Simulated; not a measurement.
# V_F-H in MgF2 (P4_2/mnm), charge 0, part 2 of 2

One charge state (0) of a complex in MgF2 (P4_2/mnm), run in a cell of 72 host atoms with 1 F taken out and 1 H put in.

Plane-wave PAW DFT, PBEsol; relaxation and single points of a defect supercell.

So far: The structure; Geometry, PBEsol.

## (2) Geometry, PBEsol (continued)

Level of this step: plane-wave PAW DFT, PBEsol; relaxation of all atoms of a defect supercell; PAW set soft_1.

Relaxation path (22 of 31):

```csv
step,energy less that of the first step (eV),largest force component (eV/Å)
1,0.0000,2.5932
2,-1.0447,1.8379
4,-2.0394,0.1758
5,-2.0956,0.1648
7,-2.2086,0.1940
8,-2.2944,0.2642
10,-2.6711,0.3364
11,-2.8415,0.2915
12,-2.8972,0.2606
14,-2.9332,0.0610
15,-2.9443,0.0717
17,-2.9846,0.1156
18,-3.0240,0.0860
20,-3.0660,0.0334
21,-3.0770,0.0289
22,-3.0831,0.0727
24,-3.1061,0.0516
25,-3.1225,0.0503
27,-3.1428,0.0538
28,-3.1434,0.0575
30,-3.1472,0.0086
31,-3.1473,0.0120
```

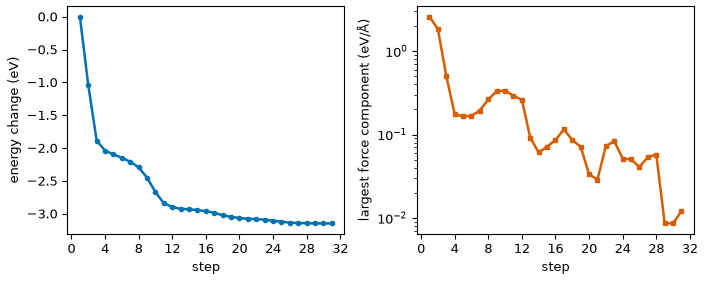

Energy and largest force along the relaxation.

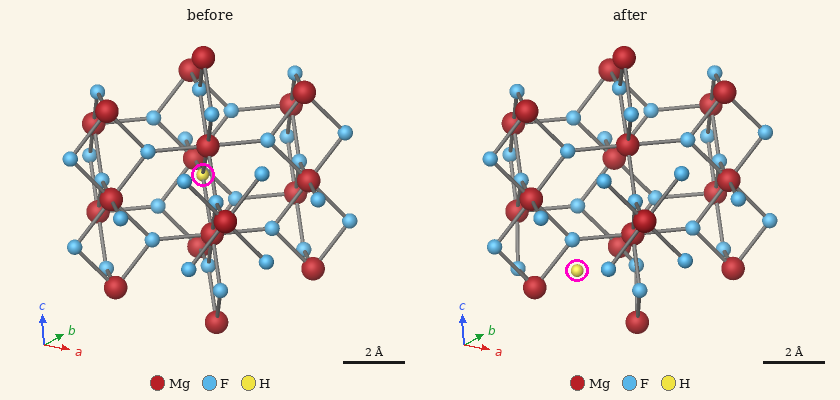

Before and after: the atoms that start within 5 Å of the centre. H72, which moves most, is ringed if it is among them.

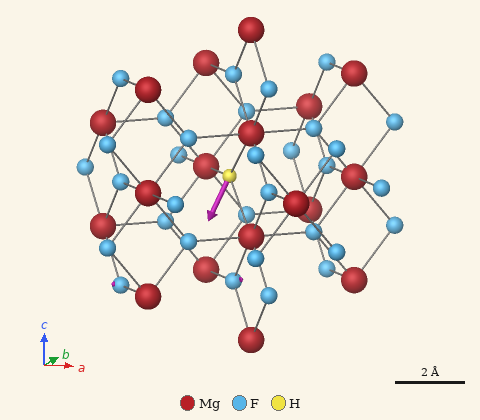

Displacements in the relaxation from the typed sites near the centre, scaled, the mean shift taken out; the longest in the cell stands for 3.55 Å.

The atoms that moved most (Å, from the sites as typed, ahead of the random displacement, the mean shift of all atoms taken out):

```csv
atom,dx,dy,dz,length
H72,-1.197,-1.098,-3.152,3.545
F22,0.215,0.192,0.032,0.291
F6,-0.184,-0.165,0.051,0.252
F64,0.064,-0.003,0.059,0.087
F44,-0.039,0.039,0.065,0.086
F33,0.018,0.023,0.078,0.083
F58,0.072,-0.007,0.027,0.077
F11,0.039,-0.009,0.058,0.071
```

The largest force component ends at 0.0120 eV/Å, within the tolerance of 0.02 eV/Å. The energy fell by 3.15 eV, counted from the randomly displaced start.

The atoms nearest to the centre after the run:

```csv
atom,distance (Å)
Mg61,1.981
Mg25,1.996
Mg67,2.039
F47,2.550
F9,2.782
F28,2.794
F27,2.821
F34,2.823
F15,2.823
F64,2.843
F32,2.853
F70,2.867
```

Neighbours of the added atoms: H72: F6 1.94, F22 1.95, F23 2.22 Å.

## (3) Single point on the relaxed structure

Defect states can disperse in a cell of this size, so the energy is taken again at a 2×2×2 shifted mesh, on the relaxed structure. This run also reports how far each state near the gap is spread, and the spin density at the nuclei.

The sampling is now a 2×2×2 shifted mesh.

q0_M2.point/input.yaml

```yaml
crystal:
  checkpoint: "../q0_M2.relax.run"
  host: checkpoint
basis:
  ecutwfc: 420
  xc_grid: 2
hamiltonian:
  xc: pbesol
  pseudopotentials: { kind: paw, paw: { folder: soft_1 }, xc_functional: pbe }
kpoints:
  mp_grid: { grid: [2, 2, 2], shift: [0.5, 0.5, 0.5] }
magnetization:
  spin_polarized: true
  initial_magnetization: 2
  spin_locking: { lock_magnetization: hard }
scf:
  occupations: { method: fermi_dirac, width: 0.01 }
  max_iter: 60
output:
  forces: true
  eigenvalues: true
  charged_corrections:
    epsilon: [2.03, 2.03, 2.06]
    static_epsilon: [5.73, 5.73, 4.84]
    defect_position: [0.401731, 0.598269, 0.5]
  eigenstates: { localisation: true }
  populations: true
  efg: {}
  band_densities: [{ bands: [v1, v1] }, { bands: [c1, c1] }]
  write_density: true
  write_potential: true
  volumetric_format: npy
checkpoint:
  read: "../q0_M2.relax.run"
  write: "../q0_M2.point.run"
  compress: false
  write_wavefunctions: false
  write_every: 100000
```

The run is started by

```
dft run input.yaml --threads 4 --pin off --max-ram 7536MiB --backend cpu --events-out ev --progress --plain --runs-dir out
```

Numbers of over 12 decimals in the logs are rounded to 6 here.

Log:

```text
[...]
crystal.checkpoint: the structure is that of <dir>, a `relax` run, at its step 31: its result, under pbesol at a charge of 0 e; 72 atoms read, 0 with a starting moment; crystal.structure_sha256 for this input is
[...]
Crystal: 72 atoms, lattice volume = 791.292 Å³
Basis set: ecut = 420 eV, 15483 PW (Γ), exchange–correlation on 128×128×128 points (8 copies of the dense FFT grid, shifted against one another)
Bands: 358, of which v1, the nominal top of the filled ones, is band 285 counted from 1 (284 counted from 0)
Symmetry: 1 space group operations
[...]
k-points: 4 of 8 (time reversal used)
[...]
Stability of the state it starts from, as read at its close in the collinear treatment: not read negative (Ritz values of 1 − χ₀K, real part plus size of imaginary part, from 0.94 to 1.0, by its mixing steps under no symmetry); [...]
Starting moments: Σ|m| = 2 μB on 72 of 72 sites; this step starts from the density that it was given
[...]
iter 1 solved again at ethr=2.99e-8 eV; its pass at ethr=3.10e-3 eV (dr2=1.71e-4 eV) is discarded
[...]
SCF iter   5: F=-83638.944770 eV  HF=-83638.944770 eV  |F-HF|=2.47e-10  |Δ(HF+E_count)|=  9.75e-10  Δρ=1.98e-7 (↑1.98e-7 ↓1.95e-7)  dr2=7.53e-10  dr2_m=1.78e-11  M=2.000 μB ∫|m|=2.035 μB  ethr=1.99e-12  ⟨swp⟩=7.0  Hψ=14555  notcnv=0
SCF 1 converged in 5 iterations: F = -83638.944770 eV  dr2 = 7.53e-10
[...]
SCF converged after 5 iterations
Magnetization: 2.0000 μB (286.0000 up, 284.0000 down)
Absolute magnetization: 2.0323 μB (∫|ρ↑−ρ↓|, with the PAW one-centre terms)
[...]
Per-site moments (μB) at R_I (Å): [(0.000902389, 0.819546), (3.7996182893746555e-5, 0.817879), (0.026632, 0.825386), [... 69 left out ...]
Free energy (F): -83638.944770 eV
[...]
Internal energy: -83638.944770 eV  (E = F + TS)
E sigma→0 (E₀):  -83638.944770 eV
Fermi energy:    7.612422 (↑ 8.593541, ↓ 4.977617) eV
[...]
--- Forces (eV/Å), atoms counted from 1 ---
  atom   1  Mg    -0.00640835     0.00347500     0.00111861
  atom   2  Mg    -0.00139317     0.00203680    -0.00219491
  [... 6 atoms left out ...]
  atom   9  F      0.00082527    -0.00225939    -0.00803916
  [... 5 atoms left out ...]
  atom  15  F     -0.00074964    -0.00369985     0.00175842
  [... 9 atoms left out ...]
  atom  25  Mg     0.00677904    -0.00274472     0.00614302
  [... 1 atom left out ...]
  atom  27  F     -0.00244073     0.00066976    -0.00264152
  atom  28  F     -0.00260446    -0.00138818    -0.01125919
  [... 5 atoms left out ...]
  atom  34  F     -0.00313970     0.00232487     0.00158907
  [... 12 atoms left out ...]
  atom  47  F      0.00464543    -0.00505193    -0.00282641
  [... 13 atoms left out ...]
  atom  61  Mg     0.00018515     0.00411086     0.00581335
  [... 2 atoms left out ...]
  atom  64  F      0.00316985     0.00109364    -0.00324638
  [... 2 atoms left out ...]
  atom  67  Mg    -0.00137102     0.00352683    -0.00567535
  [... 5 atoms left out ...]
  max |Σ_I F_I| component: 3.31e-6 eV/Å
--- PAW observables at the nuclei: V_zz in 10²¹ V/m², potentials from the cell's mean, atoms counted from 1 ---
  [... 16 lines on atoms farther from the defect left out ...]
  atom   9  F  V_zz =    -4.926024   η = 0.4216   by run symmetry: allowed
            electrostatic potential = -735.410981 V   contact ρ = 3115.210022 e/Å³   contact ρ_s (e/Å³): all electrons +0.521588, valence +0.591974
  [... 10 lines on atoms farther from the defect left out ...]
  atom  15  F  V_zz =    -5.007757   η = 0.3627   by run symmetry: allowed
[...]
atom  25  Mg V_zz =    -0.951862   η = 0.6018   by run symmetry: allowed
[...]
atom  27  F  V_zz =    -5.006996   η = 0.3495   by run symmetry: allowed
[...]
atom  28  F  V_zz =    -4.766232   η = 0.3925   by run symmetry: allowed
[...]
atom  34  F  V_zz =    -4.876604   η = 0.3388   by run symmetry: allowed
[...]
atom  47  F  V_zz =    -5.452150   η = 0.5100   by run symmetry: allowed
[...]
atom  61  Mg V_zz =    +1.084896   η = 0.3798   by run symmetry: allowed
[...]
atom  64  F  V_zz =    -4.946253   η = 0.3499   by run symmetry: allowed
[...]
atom  67  Mg V_zz =    +1.095534   η = 0.0935   by run symmetry: allowed
[...]
--- Band table (eV; the first three rows and the last of 8) ---
[...]
[... further k-points left out ...]
--- Löwdin populations: 72 sites ---
  site symbol       q [e]    m [muB]
     0     Mg      8.3529     0.0077
     1     Mg      8.3444     0.0003
  [... 6 atoms left out ...]
     8      F      7.7707     0.0226
  [... 5 atoms left out ...]
    14      F      7.7788     0.0090
  [... 9 atoms left out ...]
    24     Mg      8.5092     0.1971
  [... 1 atom left out ...]
    26      F      7.7777     0.0094
    27      F      7.7706     0.0231
  [... 5 atoms left out ...]
    33      F      7.7784     0.0095
  [... 12 atoms left out ...]
    46      F      7.7789     0.0184
  [... 13 atoms left out ...]
    60     Mg      8.4970     0.1817
  [... 2 atoms left out ...]
    63      F      7.7789     0.0092
  [... 2 atoms left out ...]
    66     Mg      8.4976     0.1830
  [... 5 atoms left out ...]
  spilling = 0.004777 (of n_electrons = 570.000000)
--- Band densities, each state counted as filled ---
  window                                       electrons  max residual (eV)  cut levels
  bands: [v1, v1]                    1.000000 + 1.000000             6.3e-5           0
  bands: [c1, c1]                    1.000000 + 1.000000             6.4e-5           0
```

The job ended after 3.4 min (4 threads of Arm Neoverse V1, shared host; peak memory 5.2 GiB; 13 min of CPU time).

Under PBEsol at a 2×2×2 shifted mesh the largest force component on this structure is 0.01 eV/Å.

States next to the filling edge at the first k-point, on the run's own zero (eigenstates.tsv). The participation number counts the atoms that a state is spread over, of 72; bands count from 0.

```csv
spin,band,energy (eV),occupation,participation,largest share on,share
down,278,1.749,1.00,36.1,F38,0.06
down,279,1.768,1.00,33.1,F58,0.05
down,280,1.800,1.00,30.1,F71,0.07
down,281,1.830,1.00,29.3,F63,0.06
down,282,1.839,1.00,30.7,F11,0.06
down,283,2.025,1.00,45.1,F45,0.03
down,284,7.931,0.00,3.8,H72,0.49
down,285,8.917,0.00,13.1,Mg67,0.15
down,286,10.146,0.00,61.1,Mg67,0.03
down,287,10.772,0.00,58.5,Mg25,0.03
down,288,10.951,0.00,61.0,F33,0.03
up,280,1.787,1.00,27.5,F71,0.07
up,281,1.823,1.00,28.8,F40,0.06
up,282,1.831,1.00,29.3,F11,0.06
up,283,2.014,1.00,43.3,F45,0.03
up,284,5.368,1.00,2.7,H72,0.58
up,285,7.294,1.00,7.7,Mg25,0.20
up,286,9.932,0.00,66.1,F51,0.02
up,287,10.689,0.00,53.6,Mg25,0.05
up,288,10.796,0.00,51.0,F33,0.04
up,289,11.380,0.00,49.6,F51,0.04
up,290,11.613,0.00,39.1,Mg67,0.08
```

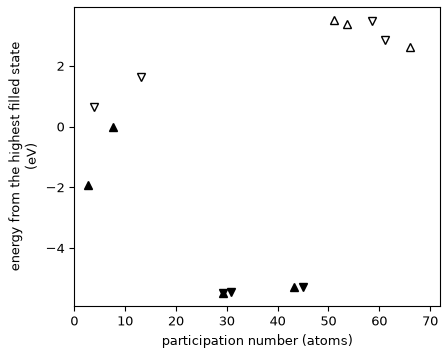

States next to the filling edge at the first k-point: energy against spread. Filled marks are occupied, open marks empty; triangles up and down are the spins.

Under PBEsol at the first k-point of a 2×2×2 shifted mesh, the highest filled state is spin up, spread over 8 of 72 atoms, and the lowest empty one, 0.64 eV above it, is spin down, spread over 4 of 72 atoms.

Valence electrons by atom (Löwdin), nearest atoms first, with the excess over far atoms of the same element, which can also hold differences between inequivalent host sites (the log counts sites from 0):

```csv
atom,distance from the centre (Å),electrons,excess
Mg61,1.98,8.497,0.152
Mg25,2.00,8.509,0.164
Mg67,2.04,8.498,0.152
F47,2.55,7.779,0.005
F9,2.78,7.771,-0.003
F28,2.79,7.771,-0.003
F27,2.82,7.778,0.004
F34,2.82,7.778,0.005
```

The largest moments in the atoms' spheres: H72 0.57, F22 0.07, F6 0.06, F23 0.03, F28 0.03, F3 0.03 μB.

Contact couplings A = (2/3) μ0 ge μB gN μN ρs / (2S h), for each element's most abundant magnetic isotope:

```csv
atom,isotope,distance from the centre (Å),contact spin density (e/Å³),A (MHz)
H72,1H,3.56,2.00,663.7
F22,19F,3.04,0.894,278.8
F6,19F,4.69,0.778,242.6
F47,19F,2.55,0.607,189.2
F9,19F,2.78,0.522,162.6
F28,19F,2.79,0.501,156.3
F23,19F,5.16,0.382,119.1
F3,19F,5.14,0.379,118.3
F70,19F,2.87,0.326,101.7
F15,19F,2.82,0.322,100.4
```

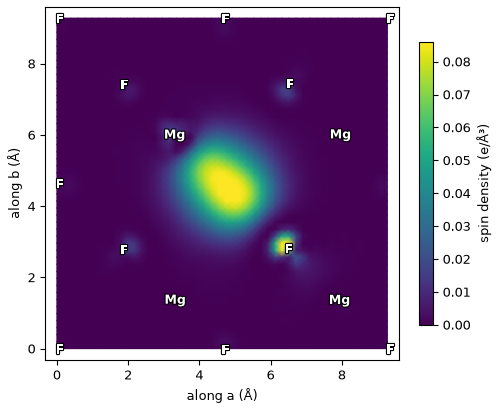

Spin density in the ab plane at fractional z = 0.500, through the centre, with atoms of Mg and F within 0.45 Å of it.

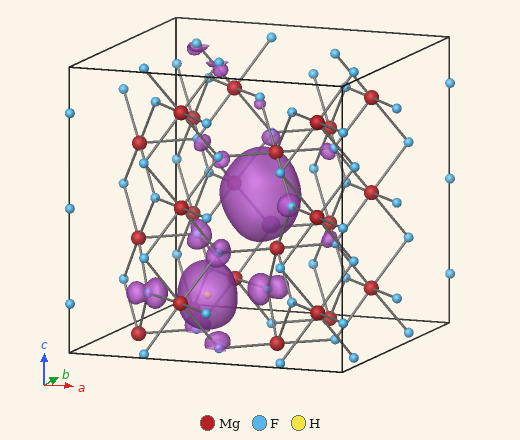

Surface of spin density = 0.027 e/Å³, which holds about 70 % of the integral of its size. Bonds to atoms that aren't drawn are left out.

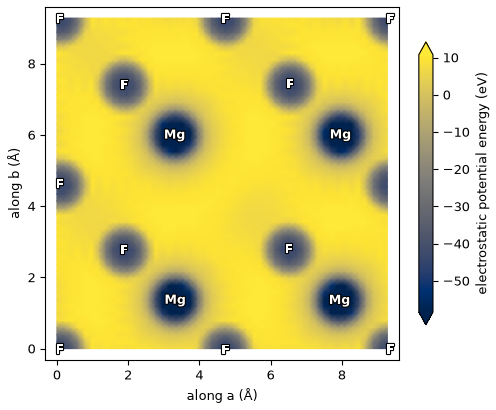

Electrostatic potential energy in the ab plane at fractional z = 0.500, through the centre, with atoms of Mg and F within 0.45 Å of it. With pseudopotentials it is smooth inside the atoms' cores, unlike the true potential.

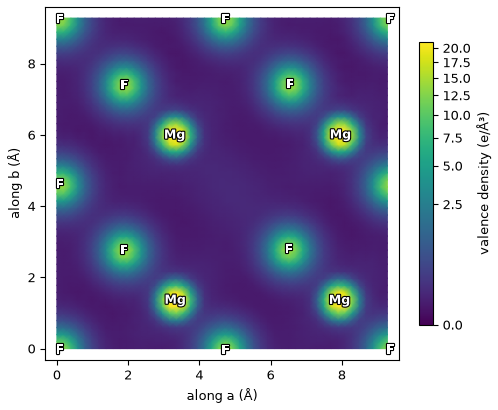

Valence density in the ab plane at fractional z = 0.500, through the centre, with atoms of Mg and F within 0.45 Å of it. It is the smooth field of the valence electrons, not physical close to the nuclei. The colour scale is stretched toward low values.

From the caveats of place-levels on the PBEsol run of this state at a 2×2×2 shifted mesh, each cut to its opening words:

- charge 0 (2 μB): its alignment with the host at atomic sites is doubtful: a part of the defect, H at [0.2510, 0.5015, 0.1571], stands 3.56 Å off the defect's place or the [...]
- charge 0 (2 μB): its displacements don't fall off away from the defect: farther atoms stand 0.025 Å off the host's places
- charge 0 (2 μB): flagged: stability check not made

## (4) Results

| Property | Result |
| --- | --- |
| charge | 0 |
| total moment | 2.00 μB, locked in the input |
| energy over the lowest state of this charge, uncorrected | 4.71 eV |
| energy gained in the first finished relaxation of this state as set up | 3.15 eV, from the start as set up |
| largest displacement from the places given at the start | 3.55 Å |
| atoms nearest to the centre | Mg 1.98, Mg 2.00, Mg 2.04, F 2.55, F 2.78, F 2.79, F 2.82, F 2.82, F 2.82, F 2.84, F 2.85 Å |
| highest filled state at the first k-point | spin up, spread over 8 of 72 atoms |
| lowest empty state at the first k-point | 0.64 eV above it, spin down, spread over 4 of 72 atoms |
| largest contact hyperfine coupling | 664 MHz (1H, H72) |

What this shows: At charge 0 the cell relaxes by 3.15 eV from its start (a figure that depends in part on that start) in its first finished relaxation; after the last one (PBEsol) atoms stand up to 3.55 Å from the places given at the start; at the first k-point the highest filled state is spread over 8 of 72 atoms and the lowest empty one lies 0.64 eV above it. place-levels (PBEsol) holds charge 0 at 0 μB (lowest) and 2 μB (4.71 eV over the lowest), and puts (+1/0) at 1.39 eV above the valence top, with a gap of 6.89 eV. Another run of this charge, with another spin or start, lies 4.71 eV lower under PBEsol at a 2×2×2 shifted mesh, so this is not the ground state. The energy fell by 3.147 eV from the randomly displaced start; against the sites as typed, H72 ends farthest off, by 3.55 Å, once the mean shift is taken out. Limits: PBEsol makes the gap too small and tends to spread out bound carriers.

[Logs are printed without paths, hosts, clocks, repeated set-up lines and the standing remarks that a program may print on its own settings, such as how far it seeks lower states.]

[Hosts, paths, dates, database ids (printed as entryN), source tags and the programs' standing remarks are cut or masked in the printed files.]

[A defect's name tells the site on which it was built; relaxed atoms can leave that site.]

[For some hosts the program warned that the k-mesh of the response run may be too coarse for force constants and the static dielectric constant; such warnings are not shown here.]
